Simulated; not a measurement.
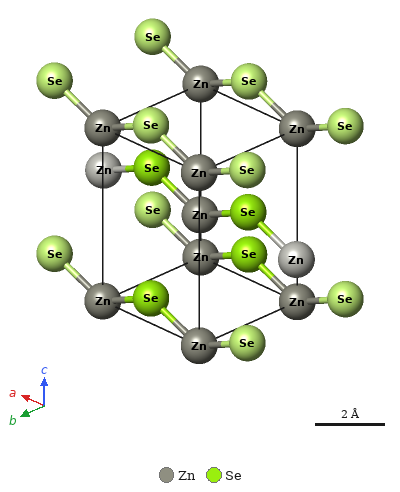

The structure as given in the input (ball-and-stick view of the cell 2 times as large as that of the calculation, set on its symmetry axes, seen at an oblique angle; neighbours outside the cell are drawn fainter). Near neighbours in the crystal (not all of them lie inside the picture): Zn has 2 Se at 2.16 Å; Se has 2 Zn at 2.16 Å.

## ZnSe: single-point calculation

The run: single-point calculation of ZnSe (Imm2, 2 atoms in the cell). Method and program: DFT r2SCAN, scalar-relativistic, plane waves, PAW, no spin polarisation.

The structure derives from an entry of the Crystallography Open Database. It belongs to a series of runs on one base structure; here: atom 2 (Se) moved by (-0.600, +0.000) A along y and z. Figures and captions count atoms from 1; the log counts them from 0 in places.

## Log
```
Engine: dft, x86_64-unknown-linux-gnu
Pseudopotentials: kind: paw
Pseudopotential: Zn, paw, valence charge 12, recommended cutoff 500 eV (meta_gga), Zn.paw
Pseudopotential: Se, paw, valence charge 16, recommended cutoff 500 eV (meta_gga), Se.paw
Functional definition: r2SCAN
  parameter k0 = 0.174
  parameter k1 = 0.065
  parameter a1 = 4.9479
  exchange = r2scan_x(k0 = k0, k1 = k1, a1 = a1)
  correlation = r2scan_c
Crystal: 2 atoms, lattice volume = 45.513 Å³
Basis set: ecut = 500 eV, 1139 PW (Γ), exchange–correlation on 120×120×120 points (64 copies of the dense FFT grid, shifted against one another)
Bands: 18, of which v1, the nominal top of the filled ones, is band 14 counted from 1 (13 counted from 0)
Symmetry: 4 space group operations
Space group: Imm2 (ITA 44), of the structure as read, at distance tolerance 3.6e-5 Å
k-points: 95 of 512 (time reversal used)
Non-local potential: Zn, projectors of the file, l = 0: 2, l = 1: 2, l = 2: 3, l = 3: 1
Non-local potential: Se, projectors of the file, l = 0: 2, l = 1: 2, l = 2: 3, l = 3: 1
PAW form: soft (Blöchl's): semilocal exchange-correlation on the pseudo side does not see the compensation charge
PAW frozen core: Zn, regenerated for the run's functional (the file was generated under x = pbe(κ = 0.804, μ = 0.2195149727645171), c = pbe(β = 0.06672455060314922))
PAW frozen core: Se, regenerated for the run's functional (the file was generated under x = pbe(κ = 0.804, μ = 0.2195149727645171), c = pbe(β = 0.06672455060314922))
PAW one-centre angular grid: Zn, 590 points (default); XC on 261 of its mesh's 2673 points in the sphere
PAW one-centre angular grid: Se, 590 points (default); XC on 160 Gauss nodes
Initial density: superposition of atomic densities (neutral atoms: chi_scale 0, normalization atom), corrected by the library's trained network
Initial wavefunctions: pseudopotential atomic-orbital guess
Functional: x = r2scan, c = r2scan; τ floored in thin density (d = 2e-4 eV/Å³)
SCF iter   1: F=—  HF=-8804.610609 eV  |F-HF|=—  |Δ(HF+E_count)|=         —  Δρ=1.40e-2  dr2=4.19e-2  dr2_τ=9.06e-3  ethr=1.77e-3  ⟨swp⟩=5.7  Hψ=9133  notcnv=0
preconditioner: auto → none  [insulator: Δε(μ)=1.862 eV  Ē_g=13.051 eV  σ=0.050 eV  W_gap=1.00  n_scr=14 (ndim 8)  ℏωp=23.4 eV  f_vac=0.100  D(μ)=0.00/eV (n_scr^D=0)  ε∞_Penn≈4.2]
SCF iter   2: F=—  HF=-8804.611735 eV  |F-HF|=—  |Δ(HF+E_count)|=   1.13e-3  Δρ=3.29e-3  dr2=5.21e-3  dr2_τ=1.93e-4  ethr=1.50e-4  ⟨swp⟩=2.1  Hψ=3643  notcnv=0
SCF iter   3: F=—  HF=-8804.608149 eV  |F-HF|=—  |Δ(HF+E_count)|=   3.59e-3  Δρ=2.68e-3  dr2=1.34e-3  dr2_τ=1.20e-5  ethr=1.86e-5  ⟨swp⟩=2.0  Hψ=2849  notcnv=0
SCF iter   4: F=—  HF=-8804.608323 eV  |F-HF|=—  |Δ(HF+E_count)|=   1.74e-4  Δρ=5.23e-4  dr2=7.71e-5  dr2_τ=4.11e-6  ethr=4.78e-6  ⟨swp⟩=2.0  Hψ=3255  notcnv=0
SCF iter   5: F=—  HF=-8804.608313 eV  |F-HF|=—  |Δ(HF+E_count)|=   9.59e-6  Δρ=3.52e-5  dr2=3.90e-7  dr2_τ=2.05e-8  ethr=2.75e-7  ⟨swp⟩=2.0  Hψ=3040  notcnv=0
SCF iter   6: F=-8804.608314 eV  HF=-8804.608314 eV  |F-HF|=3.24e-8  |Δ(HF+E_count)|=   2.55e-7  Δρ=1.36e-5  dr2=4.88e-8  dr2_τ=2.67e-9  ethr=3.57e-10  ⟨swp⟩=6.0  Hψ=8057  notcnv=0
SCF 1 converged in 6 iterations: F = -8804.608314 eV  dr2 = 4.88e-8
  greatest PAW one-centre occupation: 1.000 electrons in one spin orbital (limit 2), on the Se atom at site 1 (counted from 0), in its partial waves of l = 2
SCF converged after 6 iterations
Free energy (F): -8804.608314 eV
Harris-Foulkes:  -8804.608314 eV  (|F-HF|=3.24e-8)
Internal energy: -8804.608314 eV  (E = F + TS)
E sigma→0 (E₀):  -8804.608314 eV
Fermi energy:    7.611137 eV
--- Per-component energies (eV) ---
  E_band       = -404.988201
  E_kinetic    = 251.590731
  E_local      = -4470.881289  (includes V_loc(G=0)·N_el)
  E_nonlocal   = 21.472427
  E_hartree    = 2072.982057
  E_xc         = -223.340604
  E_vxc        = -160.824560  (∫ρ·V_xc dr)
  E_paw        = -3773.471661  (= ΣΔE_a)
  E_vpaw       = -200.480398  (= ΣTr[D̂ρ^β])
  E_aug_tail   = -0.000238  (compensation charges beyond the density's cutoff)
  E_vtau       = 8.180028  (kinetic-family band-sum trace: ∫τ·v_τ [+ j·A + Jᵃ·Aᵃ] dr)
  E_ewald      = -2681.012347
  E_core_change = -1.947389  (= ΣΔE_core)
  E_smearing   = -0.000000  (= −TS)
  E_closure    = -0.000000  (closes the sum)
  Σ components = -8804.608314   (vs F -8804.608314, Δ=0.00e0)
--- Forces (eV/Å), atoms counted from 1 ---
  atom   1  Zn    -0.00000000    -2.65288720    -0.00000000
  atom   2  Se     0.00000000     2.65289108    -0.00000000
  max |Σ_I F_I| component: 3.88e-6 eV/Å
--- Stress (GPa, compression-positive) ---
       11.716664      -0.000000     -13.308801
        0.000000       2.348154       0.000000
      -13.308801       0.000000      11.716664
  P = ⅓ Tr σ = 8.5938 GPa (85.938 kbar)
--- Band table (eV; the first three rows and the last of 95) ---
  k-point 0: bands = ["-41.1184", "-41.0967", "-41.0588", "-40.9980", "-40.9950", "-7.5469", "-0.9648", "-0.6591", "-0.4262", "-0.3685", "-0.2708", "5.1618", "6.5296", "6.6725", "8.5498", "12.7381", "13.3141", "14.0136"]
  k-point 1: bands = ["-41.1183", "-41.0968", "-41.0588", "-40.9980", "-40.9950", "-7.4252", "-1.0160", "-0.5876", "-0.4373", "-0.3595", "-0.2749", "4.2470", "6.2846", "6.4738", "9.5408", "12.4994", "13.3486", "14.3314"]
  k-point 2: bands = ["-41.1181", "-41.0970", "-41.0588", "-40.9979", "-40.9950", "-7.1029", "-1.1029", "-0.4739", "-0.4434", "-0.3277", "-0.2834", "2.6451", "5.7710", "6.3567", "10.2544", "13.1056", "13.1176", "15.2376"]
  k-point 94: bands = ["-41.1186", "-41.0963", "-41.0586", "-40.9976", "-40.9951", "-6.6225", "-0.8090", "-0.4837", "-0.3248", "-0.2469", "-0.0939", "2.1466", "3.6487", "4.5062", "8.7509", "11.2780", "17.4346", "17.7333"]
```

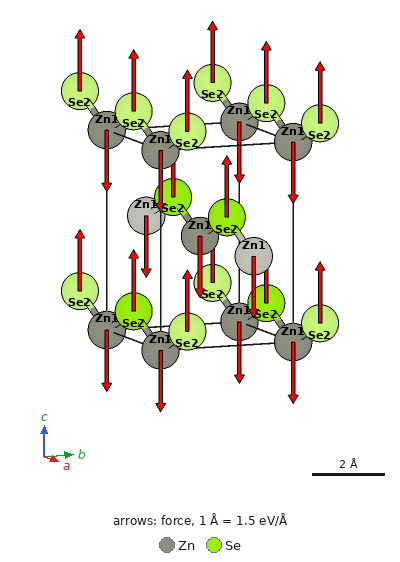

Forces on the atoms as red arrows (ball-and-stick view of the cell 2 times as large as that of the calculation, set on its symmetry axes, seen slightly off an axis; neighbours outside the cell are drawn fainter; atoms are numbered from 1 in the order of the input). The largest act on Se2 (2.65 eV/Å); Zn1 (2.65 eV/Å). The geometry is not a stationary point of this energy.

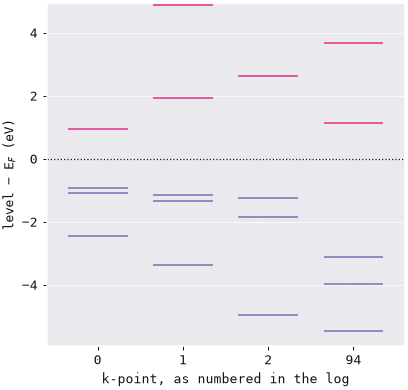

Kohn–Sham levels near the Fermi level (dotted) at the few k-points that the log prints; levels within 0.02 eV of each other stand side by side. Among these points the highest filled and lowest empty levels are 1.88 eV apart, which is the gap on the mesh.

This output came from the following input.

## Input file
```yaml
crystal:
  lattice:
    - [0.0, 2.8338, 2.8338]
    - [2.8338, 0.0, 2.8338]
    - [2.8338, 2.8338, 0.0]
  atoms:
    - { symbol: Zn, position: [0.0, 0.0, 0.0] }
    - { symbol: Se, position: [0.6441350836, 0.8558649164, 0.6441350836] }
basis:
  ecutwfc: 500
kpoints:
  mp_grid: { grid: [8, 8, 8] }
hamiltonian:
  xc: r2scan
scf:
  occupations: { method: gaussian, width: 0.05 }
output:
  forces: true
  stress: true
  eigenvalues: true
```

Run as:
```bash
dft run input.yaml --threads 1 --pin off --max-ram 2560MiB --backend cpu --events-out ev --progress --plain --runs-dir out
```

## Results in brief

```csv
quantity,value
outcome,converged
space group (tolerance 0.01 Å),Imm2 (44)
electrons treated,28
free energy,−8804.6083 eV
Fermi energy,7.611 eV
gap on the k-point mesh,1.88 eV
pressure,8.59 GPa
largest force (length of the vector),2.653 eV/Å
hardware,"1 thread of Intel Xeon (Granite Rapids), 192 GiB of memory available, shared host"
wall time,6.3 s
peak memory,0.55 GiB
```
